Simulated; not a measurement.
**CH$_{5}$BO$_{2}$S$_{2}$: molecular dynamics**

CH$_{5}$BO$_{2}$S$_{2}$, computed with RKS revPBE-d3bj/def2-SVP.

The geometry comes from this level: PBE0-D4/def2-TZVP. Figures and captions count atoms from 1; the log counts them from 0 in places.

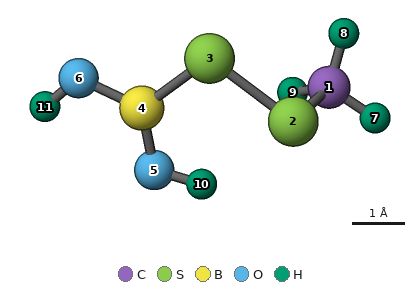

**Figure 1.** The input geometry (ball-and-stick view, seen at a tilt; atoms are numbered from 1 in the order of the input). Bond lengths as drawn: B–O 1.35 to 1.36 Å, B–S 1.85 Å, C–H 1.09 Å, C–S 1.80 Å, H–O 0.96 to 0.97 Å and S–S 2.05 Å.

### Results in brief

| quantity | value |
| --- | --- |
| outcome | finished |
| mean temperature over the second half | 519 K |
| trajectory | 20 steps, 10 fs |
| ensemble | nve |
| temperature in the input | 1000 K |
| time step | 0.5 fs |
| potential energy (last step) | −27546.4405 eV |
| mean-field energy (last step) | −27545.7485 eV |
| dispersion energy (last step) | −0.6919 eV |
| SCF solution under orbital rotations (last step) | stable |
| largest force (length of the vector) (last step) | 3.138 eV/Å |
| dipole moment (last step) | 1.86 D |
| hardware | 4 threads of Arm Neoverse V1, 23 GiB of memory available, shared host |
| wall time | 30 s (CPU time 1.8 min) |
| peak memory | 0.52 GiB |

### Remarks

So short a trajectory is not equilibrated.

### Input
```yaml
crystal:
  periodic: [false, false, false]
  atoms:
    - {symbol: C, position_ang: [0.219358, -1.066066, 1.835112]}
    - {symbol: S, position_ang: [1.487568, -0.498729, 0.685707]}
    - {symbol: S, position_ang: [0.658822, -0.952563, -1.136027]}
    - {symbol: B, position_ang: [-0.223988, 0.627574, -1.505742]}
    - {symbol: O, position_ang: [-0.162032, 1.702892, -0.687799]}
    - {symbol: O, position_ang: [-0.937382, 0.638567, -2.658575]}
    - {symbol: H, position_ang: [0.609669, -0.873985, 2.837204]}
    - {symbol: H, position_ang: [0.047695, -2.134665, 1.713683]}
    - {symbol: H, position_ang: [-0.710352, -0.515625, 1.694945]}
    - {symbol: H, position_ang: [0.429586, 1.525284, 0.061290]}
    - {symbol: H, position_ang: [-1.353546, 1.490415, -2.819298]}
basis:
  gaussian: {orbitals: def2-SVP}
hamiltonian: {xc: {name: revPBE}, dispersion: d3bj}
md: {timestep: 0.5 fs, n_steps: 20, ensemble: nve, temperature: 1000, initial_velocities: maxwell_boltzmann, seed: 883}
```

Launch command:
```bash
dft run in.yaml --threads 4 --pin off --events-out ev --progress --plain --max-ram 10444MiB
```

### Log
```
Functional definition: revPBE
  name "revPBE"
  cite "Zhang & Yang, Phys. Rev. Lett. 80, 890 (1998) doi:10.1103/PhysRevLett.80.890"
  cite "Perdew, Burke & Ernzerhof, Phys. Rev. Lett. 77, 3865 (1996) doi:10.1103/PhysRevLett.77.3865"
  parameter kappa = 1.245
  parameter beta = 0.06672455060314922
  exchange = pbe_x(kappa = kappa, mu = beta*pi^2/3)
  correlation = pbe_c(beta = beta)
1298 factors; their error is unknown
mean field evaluation 1: about -27533.8725 eV, gradient 8.0e1 eV
mean field evaluation 2: about -27440.3247 eV, gradient 1.9e2 eV
mean field evaluation 4: about -27545.9629 eV, gradient 1.4e1 eV
mean field evaluation 8: about -27546.4175 eV, gradient 2.1e-1 eV
mean field evaluation 16: about -27546.3558 eV, gradient 1.5e-3 eV
mean field -27546.35582773 eV, -1012.3099050784 hartree, gradient 1.5e-5 eV, S^2 0.000000; 0 other end points of the search recorded, 0 dependent functions left out
the calculation of the forces begins
reference -27546.35587006 eV, -1012.3099066340 hartree; 32, 32 occupied and 85, 85 virtual orbitals, 1298 factors
md step     0: t =     0.00 fs  T =  1000.0 K  F+E_penalty+E_count = -27547.06027835 eV  E_kin = 1.163340 eV  conserved = -27545.89693836 eV  (30 SCF iters)
these checks for a lower state are left out or cut short: starts, cluster_reference, orbital_swaps, neighbouring_geometries, increment
1298 factors; their error is unknown
mean field -27546.36394485 eV, -1012.3102033771 hartree, gradient 7.9e-6 eV, S^2 0.000000; 0 other end points of the search recorded, 0 dependent functions left out
[... from here on the field's lines of each further geometry are left out, up to the last ...]
md step     1: t =     0.50 fs  T =  1005.9 K  F+E_penalty+E_count = -27547.06744599 eV  E_kin = 1.170209 eV  conserved = -27545.89723742 eV  (30 SCF iters, 3 dispersion substeps)
md step     2: t =     1.00 fs  T =   996.1 K  F+E_penalty+E_count = -27547.05618600 eV  E_kin = 1.158829 eV  conserved = -27545.89735684 eV  (30 SCF iters, 3 dispersion substeps)
md step     3: t =     1.50 fs  T =   969.7 K  F+E_penalty+E_count = -27547.02536610 eV  E_kin = 1.128129 eV  conserved = -27545.89723662 eV  (30 SCF iters, 3 dispersion substeps)
md step     4: t =     2.00 fs  T =   928.9 K  F+E_penalty+E_count = -27546.97754468 eV  E_kin = 1.080606 eV  conserved = -27545.89693857 eV  (30 SCF iters, 3 dispersion substeps)
md step     5: t =     2.50 fs  T =   878.0 K  F+E_penalty+E_count = -27546.91802505 eV  E_kin = 1.021458 eV  conserved = -27545.89656753 eV  (30 SCF iters, 3 dispersion substeps)
md step     6: t =     3.00 fs  T =   822.6 K  F+E_penalty+E_count = -27546.85321224 eV  E_kin = 0.957004 eV  conserved = -27545.89620834 eV  (30 SCF iters, 3 dispersion substeps)
md step     7: t =     3.50 fs  T =   767.9 K  F+E_penalty+E_count = -27546.78920794 eV  E_kin = 0.893292 eV  conserved = -27545.89591619 eV  (30 SCF iters, 3 dispersion substeps)
md step     8: t =     4.00 fs  T =   717.9 K  F+E_penalty+E_count = -27546.73085950 eV  E_kin = 0.835128 eV  conserved = -27545.89573153 eV  (30 SCF iters, 3 dispersion substeps)
md step     9: t =     4.50 fs  T =   675.1 K  F+E_penalty+E_count = -27546.68109119 eV  E_kin = 0.785405 eV  conserved = -27545.89568624 eV  (30 SCF iters, 3 dispersion substeps)
md step    10: t =     5.00 fs  T =   640.1 K  F+E_penalty+E_count = -27546.64043823 eV  E_kin = 0.744647 eV  conserved = -27545.89579077 eV  (30 SCF iters, 3 dispersion substeps)
md step    11: t =     5.50 fs  T =   611.1 K  F+E_penalty+E_count = -27546.60696428 eV  E_kin = 0.710951 eV  conserved = -27545.89601295 eV  (30 SCF iters, 3 dispersion substeps)
md step    12: t =     6.00 fs  T =   585.0 K  F+E_penalty+E_count = -27546.57686958 eV  E_kin = 0.680606 eV  conserved = -27545.89626350 eV  (30 SCF iters, 3 dispersion substeps)
md step    13: t =     6.50 fs  T =   558.4 K  F+E_penalty+E_count = -27546.54597206 eV  E_kin = 0.649564 eV  conserved = -27545.89640789 eV  (30 SCF iters, 3 dispersion substeps)
md step    14: t =     7.00 fs  T =   529.1 K  F+E_penalty+E_count = -27546.51182912 eV  E_kin = 0.615510 eV  conserved = -27545.89631905 eV  (30 SCF iters, 3 dispersion substeps)
md step    15: t =     7.50 fs  T =   498.3 K  F+E_penalty+E_count = -27546.47565394 eV  E_kin = 0.579688 eV  conserved = -27545.89596558 eV  (31 SCF iters, 3 dispersion substeps)
md step    16: t =     8.00 fs  T =   470.4 K  F+E_penalty+E_count = -27546.44270968 eV  E_kin = 0.547229 eV  conserved = -27545.89548052 eV  (31 SCF iters, 3 dispersion substeps)
md step    17: t =     8.50 fs  T =   451.4 K  F+E_penalty+E_count = -27546.42022526 eV  E_kin = 0.525098 eV  conserved = -27545.89512739 eV  (31 SCF iters, 3 dispersion substeps)
md step    18: t =     9.00 fs  T =   445.5 K  F+E_penalty+E_count = -27546.41343035 eV  E_kin = 0.518294 eV  conserved = -27545.89513639 eV  (31 SCF iters, 3 dispersion substeps)
md step    19: t =     9.50 fs  T =   452.7 K  F+E_penalty+E_count = -27546.42213618 eV  E_kin = 0.526608 eV  conserved = -27545.89552794 eV  (31 SCF iters, 3 dispersion substeps)
the calculation of the forces begins
reference -27545.74853928 eV, -1012.2875876395 hartree; 32, 32 occupied and 85, 85 virtual orbitals, 1298 factors
1298 factors; their error is unknown
mean field evaluation 192: about -27545.8115 eV, gradient 2.5e-1 eV
mean field -27545.74849694 eV, -1012.2875860838 hartree, gradient 8.3e-6 eV, S^2 0.000000; 1 other end points of the search recorded, 0 dependent functions left out
the calculation of the forces begins
reference -27545.74853928 eV, -1012.2875876395 hartree; 32, 32 occupied and 85, 85 virtual orbitals, 1298 factors
md step    20: t =    10.00 fs  T =   467.9 K  F+E_penalty+E_count = -27546.44041922 eV  E_kin = 0.544330 eV  conserved = -27545.89608892 eV  (31 SCF iters, 3 dispersion substeps)
```

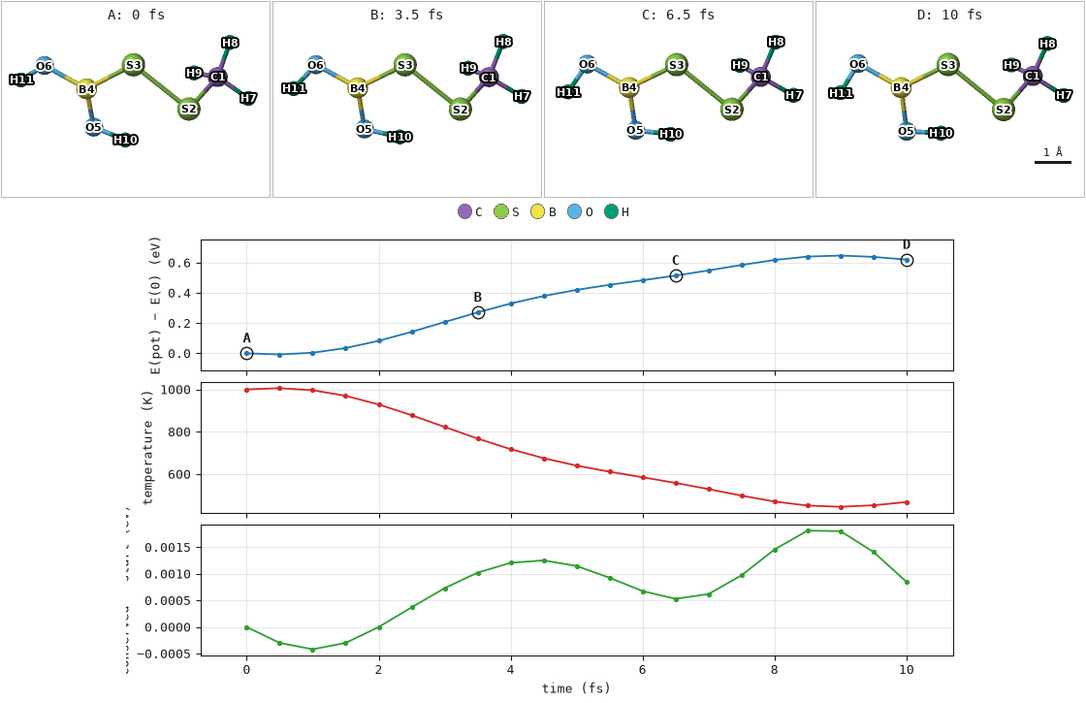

**Figure 2.** Frames of the molecular dynamics (ball-and-stick, seen at a tilt) above the curves, on which the letters mark them. The trajectory kept here has 21 frames over 10 fs. The temperature starts at 1000 K, ranges from 446 to 1006 K and averages 519 K over the second half. The potential energy ends 0.620 eV above its first value. The conserved quantity stays within 0.0022 eV. After an unweighted best fit of the last frame on the first, the root-mean-square displacement is 0.18 Å, and H11 has moved furthest (0.39 Å).

```
Total energy: -27546.44046156 eV, -1012.3130153143 hartree
Atom 0 at     0.168936    -1.080990     1.867170 Å, force    -0.129415    -0.319023    -0.305843 eV/Å
Atom 1 at     1.485113    -0.482503     0.700042 Å, force    -0.297988     0.177396     0.845643 eV/Å
Atom 2 at     0.720167    -0.995652    -1.172903 Å, force    -0.675443     0.439614    -0.153546 eV/Å
Atom 3 at    -0.240854     0.594933    -1.513806 Å, force    -0.047308     1.159358     0.991768 eV/Å
Atom 4 at    -0.105383     1.802928    -0.705032 Å, force    -0.652304    -2.463137    -1.831629 eV/Å
Atom 5 at    -1.063935     0.642762    -2.633014 Å, force     1.238975    -0.288426     0.731228 eV/Å
Atom 6 at     0.467737    -0.902022     2.902086 Å, force     0.477957     0.443852     0.427436 eV/Å
Atom 7 at     0.105970    -2.162436     1.783822 Å, force     0.010386    -0.791415    -0.202142 eV/Å
Atom 8 at    -0.867109    -0.709281     1.747655 Å, force     0.156444     0.493180    -0.403584 eV/Å
Atom 9 at     0.199513     1.415943     0.130948 Å, force     0.762664     0.203495     0.806508 eV/Å
Atom 10 at    -0.864894     1.577135    -2.787416 Å, force    -0.843967     0.945107    -0.905838 eV/Å
Dipole moment:    -0.079494     0.020462     0.378619 e Å
```

### Trajectory as extended XYZ (Å, eV, eV/Å), 9 of the 21 frames kept, from step=0 to step=20
```
11
Properties=species:S:1:pos:R:3:forces:R:3 step=0 time_fs=0.0 energy=-27547.06028 temperature=1000.0
C     0.2194   -1.0661    1.8351   -0.0074   0.0128  -0.0013
S     1.4876   -0.4987    0.6857    0.8099   0.4233   0.3991
S     0.6588   -0.9526   -1.1360   -0.1280  -0.6473  -0.7507
B    -0.2240    0.6276   -1.5057    0.0365   0.0171   0.0509
O    -0.1620    1.7029   -0.6878   -0.3876   0.6509  -0.0938
O    -0.9374    0.6386   -2.6586   -0.0490  -0.6743  -0.4797
H     0.6097   -0.8740    2.8372    0.1910   0.0940   0.5311
H     0.0477   -2.1347    1.7137   -0.1157  -0.5984  -0.0476
H    -0.7104   -0.5156    1.6949   -0.5254   0.3008  -0.0710
H     0.4296    1.5253    0.0613    0.4391  -0.1615   0.5350
H    -1.3535    1.4904   -2.8193   -0.2634   0.5828  -0.0720
11
Properties=species:S:1:pos:R:3:forces:R:3 step=2 time_fs=1.0 energy=-27547.05619 temperature=996.1
C     0.2162   -1.0630    1.8354    0.3043  -0.8763   0.3369
S     1.4869   -0.4977    0.6862    0.6531   0.4486   0.4965
S     0.6654   -0.9564   -1.1389   -0.1793  -0.6076  -0.7264
B    -0.2276    0.6195   -1.5132    0.2598   0.5790   0.8068
O    -0.1567    1.7173   -0.6889   -0.0031  -0.2282   0.0144
O    -0.9494    0.6358   -2.6538   -0.3958   0.1346  -0.7621
H     0.5848   -0.8871    2.8561    0.2192   0.1401   0.2721
H     0.0432   -2.1475    1.7276    0.0492  -0.1713  -0.0696
H    -0.7269   -0.5593    1.7152   -0.8959   0.6911  -0.2458
H     0.4100    1.4989    0.0908    0.0425   0.0262  -0.0932
H    -1.2935    1.5379   -2.8087   -0.0540  -0.1362  -0.0296
11
Properties=species:S:1:pos:R:3:forces:R:3 step=5 time_fs=2.5 energy=-27546.91802 temperature=878.0
C     0.2120   -1.0597    1.8364    0.0829  -1.6463   0.8810
S     1.4863   -0.4959    0.6873    0.4220   0.4679   0.6219
S     0.6751   -0.9624   -1.1436   -0.2504  -0.5275  -0.6777
B    -0.2325    0.6084   -1.5228    0.5213   1.2109   1.6789
O    -0.1487    1.7386   -0.6905    0.4347  -1.4221   0.2942
O    -0.9680    0.6321   -2.6476   -0.6630   1.5438  -1.1136
H     0.5515   -0.9043    2.8881    0.2029   0.1836  -0.2697
H     0.0377   -2.1686    1.7470    0.2654   0.4220  -0.1116
H    -0.7675   -0.6122    1.7410   -0.6817   0.7967  -0.3734
H     0.3804    1.4606    0.1315   -0.3994   0.3828  -0.9674
H    -1.2041    1.6037   -2.7930    0.0654  -1.4120   0.0374
11
Properties=species:S:1:pos:R:3:forces:R:3 step=8 time_fs=4.0 energy=-27546.73086 temperature=717.9
C     0.2077   -1.0594    1.8390   -0.8082  -1.7052   1.2134
S     1.4859   -0.4937    0.6888    0.2245   0.4526   0.7217
S     0.6847   -0.9688   -1.1488   -0.3273  -0.4024  -0.6119
B    -0.2364    0.5997   -1.5292    0.6440   1.5401   2.1338
O    -0.1401    1.7579   -0.6917    0.4539  -2.2544   0.1950
O    -0.9874    0.6303   -2.6429   -0.4154   2.1997  -1.1298
H     0.5225   -0.9175    2.9145    0.2064   0.2397  -0.6748
H     0.0377   -2.1811    1.7641    0.3748   0.6698  -0.1732
H    -0.8215   -0.6485    1.7589    0.2652   0.5407  -0.3936
H     0.3429    1.4304    0.1523   -0.4094   0.6334  -1.2293
H    -1.1140    1.6405   -2.7769   -0.2084  -1.9140  -0.0511
11
Properties=species:S:1:pos:R:3:forces:R:3 step=10 time_fs=5.0 energy=-27546.64044 temperature=640.1
C     0.2042   -1.0609    1.8418   -1.3550  -1.5071   1.2390
S     1.4858   -0.4921    0.6900    0.1150   0.4212   0.7762
S     0.6910   -0.9732   -1.1524   -0.3854  -0.2897  -0.5570
B    -0.2382    0.5956   -1.5311    0.6412   1.5955   2.2092
O    -0.1340    1.7692   -0.6923    0.2523  -2.5473  -0.1760
O    -1.0006    0.6307   -2.6406   -0.0774   2.0635  -0.9358
H     0.5057   -0.9235    2.9246    0.2388   0.2894  -0.7589
H     0.0421   -2.1818    1.7735    0.3783   0.5945  -0.2178
H    -0.8558   -0.6659    1.7661    0.8768   0.3714  -0.3890
H     0.3131    1.4175    0.1519   -0.1997   0.6655  -0.9835
H    -1.0560    1.6428   -2.7666   -0.4850  -1.6568  -0.2064
11
Properties=species:S:1:pos:R:3:forces:R:3 step=12 time_fs=6.0 energy=-27546.57687 temperature=585.0
C     0.1996   -1.0636    1.8457   -1.6651  -1.1883   1.0892
S     1.4857   -0.4904    0.6915    0.0194   0.3766   0.8212
S     0.6971   -0.9777   -1.1563   -0.4480  -0.1562  -0.4924
B    -0.2396    0.5929   -1.5310    0.5768   1.5472   2.1356
O    -0.1278    1.7789   -0.6931   -0.0794  -2.6142  -0.8026
O    -1.0139    0.6324   -2.6388    0.2862   1.4714  -0.6071
H     0.4911   -0.9267    2.9276    0.2942   0.3447  -0.6719
H     0.0501   -2.1769    1.7808    0.3334   0.3369  -0.2578
H    -0.8817   -0.6796    1.7696    1.2703   0.2658  -0.3809
H     0.2814    1.4109    0.1422    0.1399   0.5523  -0.4083
H    -1.0026    1.6295   -2.7583   -0.7278  -0.9364  -0.4250
11
Properties=species:S:1:pos:R:3:forces:R:3 step=15 time_fs=7.5 energy=-27546.47565 temperature=498.3
C     0.1903   -1.0693    1.8531   -1.6042  -0.6035   0.5849
S     1.4856   -0.4876    0.6942   -0.1083   0.2982   0.8651
S     0.7061   -0.9845   -1.1623   -0.5438   0.0686  -0.3783
B    -0.2406    0.5914   -1.5275    0.3894   1.3728   1.8255
O    -0.1187    1.7906   -0.6953   -0.6328  -2.3986  -1.9601
O    -1.0335    0.6364   -2.6368    0.6937   0.0597   0.0241
H     0.4748   -0.9252    2.9208    0.4021   0.4239  -0.2707
H     0.0678   -2.1648    1.7870    0.2109  -0.2699  -0.2929
H    -0.8977   -0.6955    1.7681    1.3512   0.2345  -0.3700
H     0.2375    1.4100    0.1229    0.7067   0.1791   0.7692
H    -0.9359    1.5962   -2.7543   -0.8650   0.6352  -0.7966
11
Properties=species:S:1:pos:R:3:forces:R:3 step=18 time_fs=9.0 energy=-27546.41343 temperature=445.5
C     0.1781   -1.0761    1.8615   -0.9143  -0.2365  -0.0279
S     1.4853   -0.4846    0.6975   -0.2259   0.2224   0.8689
S     0.7147   -0.9912   -1.1686   -0.6288   0.2961  -0.2475
B    -0.2409    0.5927   -1.5202    0.1338   1.2158   1.3599
O    -0.1103    1.7990   -0.7001   -0.8210  -2.2892  -2.3635
O    -1.0522    0.6405   -2.6348    0.9669  -0.6893   0.5624
H     0.4672   -0.9146    2.9084    0.4855   0.4650   0.2300
H     0.0900   -2.1583    1.7870    0.0832  -0.7649  -0.2684
H    -0.8856   -0.7062    1.7585    0.8094   0.3479  -0.3777
H     0.2083    1.4133    0.1191    0.9142   0.0148   1.2596
H    -0.8874    1.5752   -2.7672   -0.8031   1.4178  -0.9960
11
Properties=species:S:1:pos:R:3:forces:R:3 step=20 time_fs=10.0 energy=-27546.44042 temperature=467.9
C     0.1689   -1.0810    1.8672   -0.1294  -0.3190  -0.3058
S     1.4851   -0.4825    0.7000   -0.2980   0.1774   0.8456
S     0.7202   -0.9957   -1.1729   -0.6754   0.4396  -0.1535
B    -0.2409    0.5949   -1.5138   -0.0473   1.1594   0.9918
O    -0.1054    1.8029   -0.7050   -0.6523  -2.4631  -1.8316
O    -1.0639    0.6428   -2.6330    1.2390  -0.2884   0.7312
H     0.4677   -0.9020    2.9021    0.4780   0.4439   0.4274
H     0.1060   -2.1624    1.7838    0.0104  -0.7914  -0.2021
H    -0.8671   -0.7093    1.7477    0.1564   0.4932  -0.4036
H     0.1995    1.4159    0.1309    0.7627   0.2035   0.8065
H    -0.8649    1.5771   -2.7874   -0.8440   0.9451  -0.9058
```
